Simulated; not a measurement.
# The substitutional impurity I_C in SiC (P6_3mc) at charge +1, part 2 of 2

Wanted: the geometry of I_C at charge +1 in SiC (P6_3mc), and the states that it brings. We take a cell of 108 host atoms with 1 C taken out and 1 I put in.

Plane-wave PAW DFT, r2SCAN; relaxation and single points of a defect supercell at fixed charge in a uniform background.

So far: The structure; Relaxing the atoms, r2SCAN.

### Step 2. Relaxing the atoms, r2SCAN (continued)

Level of this step: plane-wave PAW DFT, r2SCAN; relaxation of all atoms of a defect supercell at fixed charge in a uniform background; PAW set soft_1.

Step by step:

| step | energy less that of the first step (eV) | largest force component (eV/Å) |
| --- | --- | --- |
| 1 | 0.0000 | 25.7587 |
| 2 | -11.9023 | 10.4035 |
| 3 | -18.7134 | 4.2420 |
| 4 | -20.4291 | 0.7520 |
| 5 | -20.5411 | 0.5914 |
| 6 | -20.5378 | 0.7199 |
| 7 | -20.6031 | 0.1449 |
| 8 | -20.6058 | 0.1043 |
| 9 | -20.6104 | 0.1304 |
| 10 | -20.5546 | 0.7805 |
| 11 | -20.6154 | 0.1377 |
| 12 | -20.5882 | 0.6208 |
| 13 | -20.6258 | 0.0878 |
| 14 | -20.6266 | 0.0766 |
| 15 | -20.6271 | 0.0166 |
| 16 | -20.6271 | 0.0165 |

Relaxation steps 6, 10, 12 were tried and not accepted.

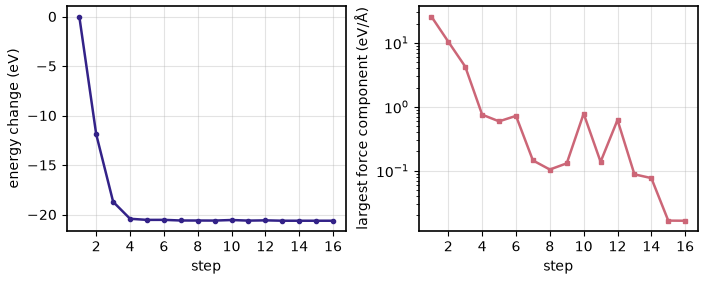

Energy and largest force along the relaxation.

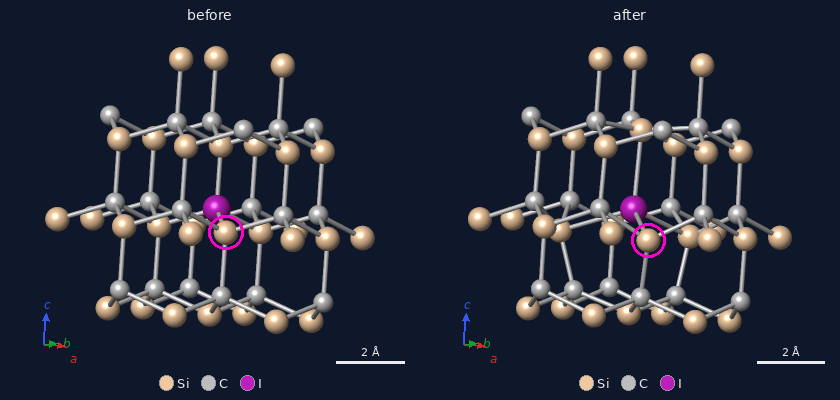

Before and after: the atoms that start within 5 Å of the centre. Si89, which moves most, is ringed if it is among them.

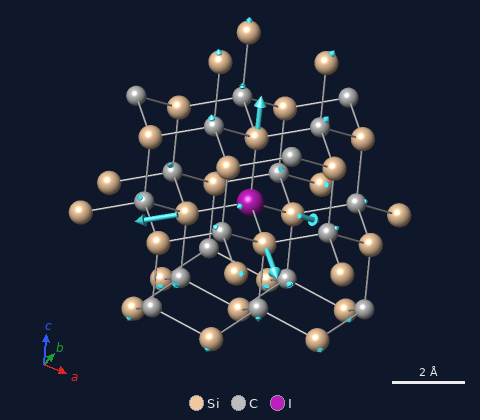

Displacements in the relaxation from the typed sites near the centre, exaggerated, the mean shift taken out; the longest in the cell stands for 0.65 Å.

The atoms that moved most (Å, from the sites as typed, ahead of the random displacement, the mean shift of all atoms taken out):

| atom | dx | dy | dz | length |
| --- | --- | --- | --- | --- |
| Si89 | 0.537 | -0.302 | -0.221 | 0.655 |
| Si53 | -0.534 | -0.296 | -0.210 | 0.646 |
| Si51 | 0.004 | 0.004 | 0.491 | 0.491 |
| Si101 | 0.003 | 0.424 | -0.149 | 0.450 |
| C45 | 0.003 | -0.039 | 0.085 | 0.094 |
| C93 | 0.038 | 0.025 | 0.076 | 0.089 |
| Si37 | 0.007 | -0.033 | 0.081 | 0.088 |
| C56 | -0.044 | -0.006 | -0.075 | 0.087 |

The largest force component ends at 0.0165 eV/Å, within the tolerance of 0.02 eV/Å. The energy fell by 20.63 eV, counted from the randomly displaced start.

Neighbours of I59 at the end:

| atom | distance (Å) |
| --- | --- |
| Si51 | 2.398 |
| Si101 | 2.400 |
| Si53 | 2.482 |
| Si89 | 2.512 |
| C11 | 3.052 |
| C47 | 3.058 |
| C23 | 3.120 |
| C95 | 3.127 |
| C92 | 3.130 |
| C56 | 3.133 |
| C45 | 3.145 |
| Si50 | 3.151 |
| C71 | 3.180 |

Among the atoms that came to bonding distance: Si53–Si5 2.56 Å (from 3.08); Si89–Si17 2.55 Å (from 3.08); Si89–Si77 2.54 Å (from 3.08).

### Step 3. Single point on the relaxed structure

Defect states can disperse in a cell of this size, so the energy is taken again at a 2×2×2 shifted mesh, on the relaxed structure. This run also reports how far each state near the gap is spread, and the spin density at the nuclei.

The sampling is now a 2×2×2 shifted mesh.

qp1_M2.point/input.yaml

```yaml
crystal:
  checkpoint: "../qp1_M2.relax.run"
  host: checkpoint
total_charge: 1
basis:
  ecutwfc: 500
  xc_grid: 2
hamiltonian:
  xc: r2scan
  pseudopotentials: { kind: paw, paw: { folder: soft_1 } }
kpoints:
  mp_grid: { grid: [2, 2, 2], shift: [0.5, 0.5, 0.5] }
magnetization:
  spin_polarized: true
  initial_magnetization: 2
  spin_locking: { lock_magnetization: hard }
scf:
  occupations: { method: fermi_dirac, width: 0.01 }
  max_iter: 60
output:
  forces: true
  eigenvalues: true
  charged_corrections:
    epsilon: [7.09, 7.09, 7.35]
    static_epsilon: [10.43, 10.43, 10.95]
    defect_position: [0.555556, 0.444444, 0.541528]
  eigenstates: { localisation: true }
  populations: true
  efg: {}
  band_densities: [{ bands: [v1, v1] }, { bands: [c1, c1] }]
  write_density: true
  write_potential: true
  volumetric_format: npy
  elf: true
checkpoint:
  read: "../qp1_M2.relax.run"
  write: "../qp1_M2.point.run"
  compress: false
  write_wavefunctions: false
  write_every: 100000
```

Run with:

```bash
> dft run input.yaml --threads 4 --pin off --max-ram 15073MiB --backend cpu --events-out ev --progress --plain --runs-dir out
```

Numbers of over 12 decimals in the logs are rounded to 6 here.

Output:

```text
[...]
crystal.checkpoint: the structure is that of <dir>, a `relax` run, at its step 16: its result, under r2scan at a charge of 1 e; 108 atoms read, 0 with a starting moment; crystal.structure_sha256 for this input is
I: output.efg is read without spin–orbit coupling, which moves field gradients at and beside such atoms by some per cent and up to a factor of two; PAW files take it under magnetization.noncollinear and magnetization.spin_orbit
[...]
Crystal: 108 atoms, lattice volume = 1116.095 Å³
Basis set: ecut = 500 eV, 28399 PW (Γ), exchange–correlation on 144×144×240 points (8 copies of the dense FFT grid, shifted against one another)
Bands: 331, of which v1, the nominal top of the filled ones, is band 222 counted from 1 (221 counted from 0)
Symmetry: 1 space group operations
[...]
k-points: 4 of 8 (time reversal used)
[...]
Stability of the state it starts from, as read at its close in the collinear treatment: not read, because the mixer in use, unlike msr1, does not test its closes by its own steps (another_mixer); its run was given moments
Starting moments: Σ|m| = 2 μB on 108 of 108 sites; this step starts from the density that it was given
[...]
SCF iter  11: F=-55409.092880 eV  HF=-55409.092880 eV  |F-HF|=9.75e-10  |Δ(HF+E_count)|=   6.42e-9  Δρ=6.20e-7 (↑6.20e-7 ↓5.93e-7)  dr2=1.31e-8  dr2_τ=4.65e-11  dr2_m=1.74e-10  M=2.000 μB ∫|m|=2.144 μB  ethr=7.37e-12  ⟨swp⟩=8.5  Hψ=13507  notcnv=0
SCF 1 converged in 11 iterations: F = -55409.092880 eV  dr2 = 1.31e-8
[...]
this state was not tested for a lower state beside it, because the mixer in use, unlike msr1, does not test its closes by its own steps (another_mixer; see scf.mixing.algorithm and scf.lower_state_search)
SCF converged after 11 iterations
Magnetization: 2.0000 μB (223.0000 up, 221.0000 down)
Absolute magnetization: 2.1483 μB (∫|ρ↑−ρ↓|, with the PAW one-centre terms)
[...]
Per-site moments (μB) at R_I (Å): [(0.000740603, 0.774450), (0.00222747, 0.767889), (0.00452292, 0.772702), [... 105 left out ...]
Free energy (F): -55409.092880 eV
[...]
Internal energy: -55409.092880 eV  (E = F + TS)
E sigma→0 (E₀):  -55409.092880 eV
Fermi energy:    11.886336 (↑ 12.077522, ↓ 10.826105) eV
[...]
--- Forces (eV/Å), atoms counted from 1 ---
  atom   1  Si     0.02449643    -0.02787015     0.02886317
  atom   2  Si    -0.06001343     0.03212929     0.11376967
  [... 8 atoms left out ...]
  atom  11  C     -0.04305421    -0.03265140    -0.01703676
  [... 35 atoms left out ...]
  atom  47  C      0.05235135     0.00900515    -0.06448839
  [... 3 atoms left out ...]
  atom  51  Si     0.04492116    -0.04224013    -0.07441103
  [... 1 atom left out ...]
  atom  53  Si    -0.21650530    -0.17533979    -0.07749966
  [... 5 atoms left out ...]
  atom  59  I      0.21317971     0.10547426     0.04720834
  [... 11 atoms left out ...]
  atom  71  C     -0.07418852     0.03630114    -0.02985588
  [... 17 atoms left out ...]
  atom  89  Si    -0.03670710     0.02874938     0.08354784
  [... 5 atoms left out ...]
  atom  95  C     -0.02128670    -0.10974614    -0.10716610
  [... 5 atoms left out ...]
  atom 101  Si     0.01476199    -0.22215891     0.06555833
  [... 5 atoms left out ...]
  atom 107  C     -0.22063937     0.01332764    -0.12162386
  [... 1 atom left out ...]
  max |Σ_I F_I| component: 1.36e-2 eV/Å
--- PAW observables at the nuclei: V_zz in 10²¹ V/m², potentials from the cell's mean, atoms counted from 1 ---
  [... 20 lines on atoms farther from the defect left out ...]
  atom  11  C  V_zz =    +0.843086   η = 0.7905   by run symmetry: allowed
            electrostatic potential = -418.919159 V   contact ρ = 865.745157 e/Å³   contact ρ_s (e/Å³): all electrons +0.396088, valence +0.403455
  [... 70 lines on atoms farther from the defect left out ...]
  atom  47  C  V_zz =    +0.779568   η = 0.7227   by run symmetry: allowed
[...]
atom  51  Si V_zz =    +9.285082   η = 0.0165   by run symmetry: allowed
[...]
atom  53  Si V_zz =    +4.819612   η = 0.1210   by run symmetry: allowed
[...]
atom  59  I  V_zz =   -18.351519   η = 0.7214   by run symmetry: allowed
[...]
atom  71  C  V_zz =    +0.787511   η = 0.8158   by run symmetry: allowed
[...]
atom  89  Si V_zz =    +4.455505   η = 0.1019   by run symmetry: allowed
[...]
atom  95  C  V_zz =    +0.850378   η = 0.7853   by run symmetry: allowed
[...]
atom 101  Si V_zz =    +9.318466   η = 0.0332   by run symmetry: allowed
[...]
atom 107  C  V_zz =    +0.873638   η = 0.6877   by run symmetry: allowed
[...]
F Makov-Payne    = n/a  (the rows are of the electrons' constant alone; dft place-levels tells what screens the charge)
[...]
--- Band table (eV; the first three rows and the last of 8) ---
[...]
[... further k-points left out ...]
--- Löwdin populations: 108 sites ---
  site symbol       q [e]    m [muB]
     0     Si      2.9249     0.0036
     1     Si      2.9297     0.0054
  [... 8 atoms left out ...]
    10      C      4.9848     0.0478
  [... 35 atoms left out ...]
    46      C      4.9863     0.0547
  [... 3 atoms left out ...]
    50     Si      3.0650     0.0403
  [... 1 atom left out ...]
    52     Si      3.1777     0.3303
  [... 5 atoms left out ...]
    58      I     16.2896     0.0692
  [... 11 atoms left out ...]
    70      C      4.9793     0.0296
  [... 17 atoms left out ...]
    88     Si      3.1808     0.3445
  [... 5 atoms left out ...]
    94      C      4.9837     0.0562
  [... 5 atoms left out ...]
   100     Si      3.0681     0.0312
  [... 5 atoms left out ...]
   106      C      4.9810     0.0288
  [... 1 atom left out ...]
  spilling = 0.010576 (of n_electrons = 444.000000)
--- Band densities, each state counted as filled ---
  window                                       electrons  max residual (eV)  cut levels
  bands: [v1, v1]                    1.000000 + 1.000000             2.6e-4           0
  bands: [c1, c1]                    1.000000 + 1.000000             1.2e-4           0
```

Wall time 3.7 min (4 threads of Intel Xeon 6975P-C (Granite Rapids), shared host); peak memory 9.4 GiB.

Under r2SCAN at a 2×2×2 shifted mesh the largest force component on this structure is 0.24 eV/Å, so it isn't at rest in these settings.

From eigenstates.tsv, first k-point; energies on the run's zero. The participation number counts the atoms that a state is spread over, of 108; bands count from 0.

| spin | band | energy (eV) | occupation | participation | largest share on | share |
| --- | --- | --- | --- | --- | --- | --- |
| down | 215 | 8.984 | 1.00 | 74.5 | C22 | 0.03 |
| down | 216 | 9.129 | 1.00 | 64.2 | C95 | 0.04 |
| down | 217 | 9.212 | 1.00 | 72.6 | C103 | 0.03 |
| down | 218 | 9.238 | 1.00 | 71.5 | C46 | 0.03 |
| down | 219 | 9.344 | 1.00 | 74.5 | I59 | 0.03 |
| down | 220 | 9.456 | 1.00 | 79.2 | C23 | 0.03 |
| down | 221 | 12.071 | 0.00 | 46.3 | Si51 | 0.07 |
| down | 222 | 12.500 | 0.00 | 87.1 | Si89 | 0.04 |
| down | 223 | 12.716 | 0.00 | 74.0 | Si64 | 0.02 |
| down | 224 | 12.826 | 0.00 | 90.0 | Si4 | 0.02 |
| down | 225 | 12.966 | 0.00 | 83.7 | Si101 | 0.03 |
| up | 217 | 9.199 | 1.00 | 73.0 | C103 | 0.03 |
| up | 218 | 9.222 | 1.00 | 71.3 | C46 | 0.03 |
| up | 219 | 9.323 | 1.00 | 76.9 | I59 | 0.03 |
| up | 220 | 9.437 | 1.00 | 80.6 | C23 | 0.02 |
| up | 221 | 11.272 | 1.00 | 23.0 | Si89 | 0.14 |
| up | 222 | 11.795 | 1.00 | 24.5 | Si53 | 0.11 |
| up | 223 | 12.593 | 0.00 | 91.5 | Si53 | 0.03 |
| up | 224 | 12.671 | 0.00 | 79.0 | Si53 | 0.03 |
| up | 225 | 12.796 | 0.00 | 83.8 | Si51 | 0.04 |
| up | 226 | 12.933 | 0.00 | 73.3 | Si51 | 0.05 |
| up | 227 | 13.024 | 0.00 | 59.2 | Si51 | 0.06 |

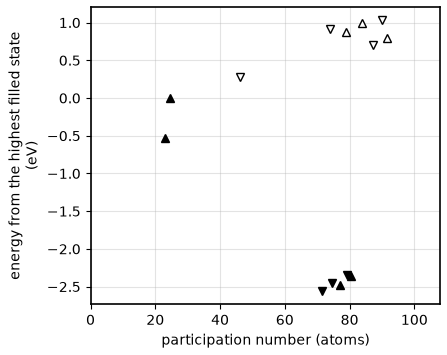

States next to the filling edge at the first k-point: energy against spread. Filled marks are occupied, open marks empty; triangles up and down are the spins.

Under r2SCAN at the first k-point of a 2×2×2 shifted mesh, the highest filled state is spin up, spread over 24 of 108 atoms, and the lowest empty one, 0.28 eV above it, is spin down, spread over 46 of 108 atoms.

Valence electrons by atom (Löwdin), nearest atoms first, with the excess over far atoms of the same element, which can also hold differences between inequivalent host sites (the log counts sites from 0):

| atom | distance from the centre (Å) | electrons | excess |
| --- | --- | --- | --- |
| I59 | 0.08 | 16.290 | - |
| Si101 | 2.33 | 3.068 | 0.136 |
| Si51 | 2.38 | 3.065 | 0.133 |
| Si53 | 2.54 | 3.178 | 0.246 |
| Si89 | 2.54 | 3.181 | 0.249 |
| C95 | 3.11 | 4.984 | 0.006 |
| C47 | 3.11 | 4.986 | 0.009 |
| C107 | 3.12 | 4.981 | 0.003 |

The largest moments in the atoms' spheres: Si89 0.07, Si53 0.07, C47 0.03, C95 0.03, C83 0.03, C11 0.03 μB.

Contact couplings A = (2/3) μ0 ge μB gN μN ρs / (2S h), for each element's most abundant magnetic isotope:

| atom | isotope | distance from the centre (Å) | contact spin density (e/Å³) | A (MHz) |
| --- | --- | --- | --- | --- |
| I59 | 127I | 0.08 | 5.64 | 376.2 |
| Si89 | 29Si | 2.54 | 1.38 | -90.7 |
| Si53 | 29Si | 2.54 | 1.19 | -78.2 |
| C23 | 13C | 3.14 | 0.440 | 36.7 |
| C95 | 13C | 3.11 | 0.437 | 36.4 |
| C47 | 13C | 3.11 | 0.430 | 35.8 |
| Si50 | 29Si | 3.16 | 0.537 | -35.4 |
| C11 | 13C | 3.13 | 0.396 | 33.0 |
| C83 | 13C | 5.32 | 0.355 | 29.6 |
| C107 | 13C | 3.12 | 0.263 | 21.9 |

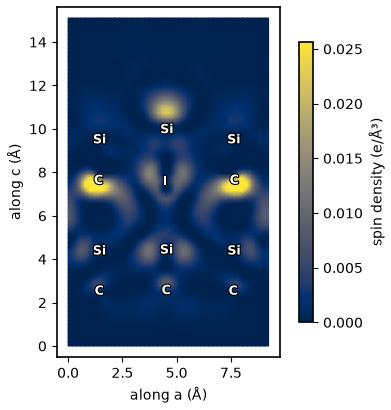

Spin density in the ac plane at fractional y = 0.444, through the centre, with atoms of Si and C and I within 0.45 Å of it.

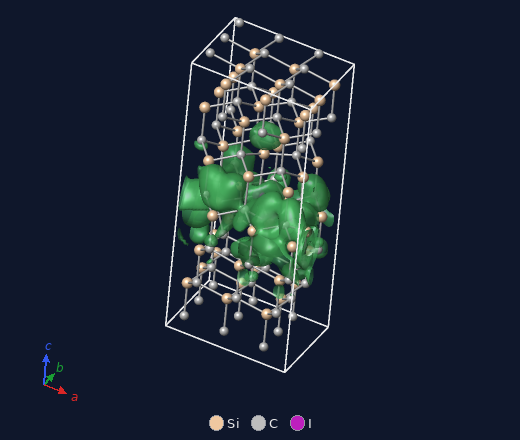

Surface of spin density = 0.0048 e/Å³, which holds about 70 % of the integral of its size. Bonds to atoms that aren't drawn are left out.

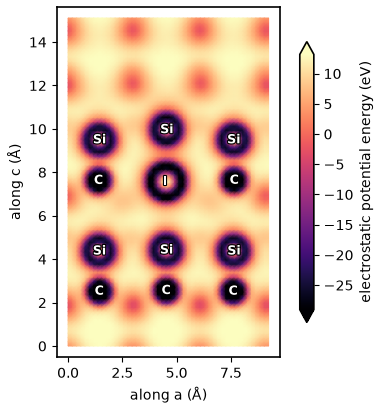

Electrostatic potential energy in the ac plane at fractional y = 0.444, through the centre, with atoms of Si and C and I within 0.45 Å of it. With pseudopotentials it is smooth inside the atoms' cores, unlike the true potential.

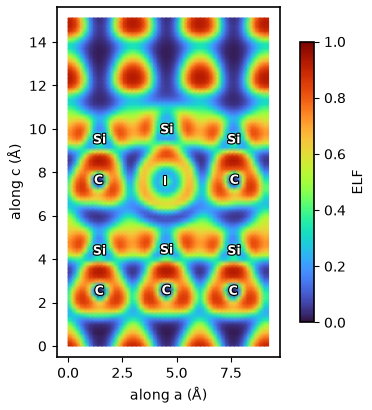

ELF in the ac plane at fractional y = 0.444, through the centre, with atoms of Si and C and I within 0.45 Å of it. It is the smooth field of the valence electrons, not physical close to the nuclei.

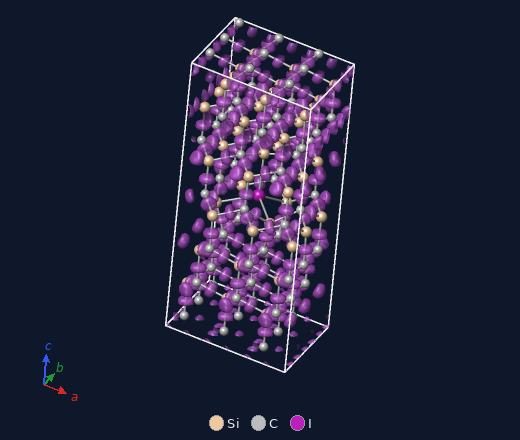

Surface of ELF = 0.85. Bonds to atoms that aren't drawn are left out.

From the caveats of place-levels on the r2SCAN run of this state at a 2×2×2 shifted mesh, each cut to its opening words:

- charge +1 (2 μB): it parts from the run at its places by a charge that spreads by about 2.5 Å along one vector (1.4 Å or more is wide), by its potential at epsilon [7.09, 7.09, [...]
- charge +1 (2 μB): the far atoms show a dipole or second moment of the defect's charge, for which the correction takes or leaves out 0.052 eV: further moments aren't read, and [...]
- charge +1 (2 μB): its sublattices stand up to 0.0511 Å off the host's, which by the two runs' forces adds about +0.02 eV to its energy against the host's, and moves the band [...]
- charge +1 (2 μB): flagged: stability check not made

### Step 4. Summary of results

```yaml
charge: +1
total_moment: 2.00 μB, locked in the input
energy_over_the_lowest_state_of_this_charge_uncorrected: 0.14 eV
energy_gained_in_the_first_finished_relaxation_of_this_state_as_set_up: 20.63 eV, from the randomly displaced start
largest_displacement_from_the_ideal_sites: 0.65 Å
neighbours_of_i59: Si 2.40, Si 2.40, Si 2.48, Si 2.51, C 3.05, C 3.06 Å
correction_by_place_levels_image_charge_and_alignment_r2scan: 0.52 eV
move_of_i59_off_its_site: 0.08 Å
highest_filled_state_at_the_first_k_point: spin up, spread over 24 of 108 atoms
lowest_empty_state_at_the_first_k_point: 0.28 eV above it, spin down, spread over 46 of 108 atoms
```

At charge +1 the cell relaxes by 20.63 eV from its start (a figure that depends in part on that start) in its first finished relaxation; after the last one (r2SCAN) atoms stand up to 0.65 Å from the ideal sites; at the first k-point the highest filled state is spread over 24 of 108 atoms and the lowest empty one lies 0.28 eV above it. place-levels (r2SCAN) holds charge +1 at 0 μB (lowest) and 2 μB (0.13 eV over the lowest), and puts (+2/+1) at 1.57 eV and (+1/0) at 2.09 eV above the valence top, with a gap of 2.37 eV. Another run of this charge, with another spin or start, lies 0.14 eV lower under r2SCAN at a 2×2×2 shifted mesh, a margin that sampling or further relaxation can turn. The energy fell by 20.627 eV from the randomly displaced start; against the sites as typed, Si89 ends farthest off, by 0.65 Å, once the mean shift is taken out. Limits: r2SCAN makes the gap too small and tends to spread out bound carriers; spin–orbit coupling, which can matter with heavy atoms, is left out; force components of up to 0.24 eV/Å remain in a run at the final settings.

[Logs are printed without paths, hosts, clocks, repeated set-up lines and the standing remarks that a program may print on its own settings, such as how far it seeks lower states.]

[Hosts, paths, dates, database ids (printed as entryN), source tags and the programs' standing remarks are cut or masked in the printed files.]

[A defect's name tells the site on which it was built; relaxed atoms can leave that site.]

[For some hosts the program warned that the k-mesh of the response run may be too coarse for force constants and the static dielectric constant; such warnings are not shown here.]
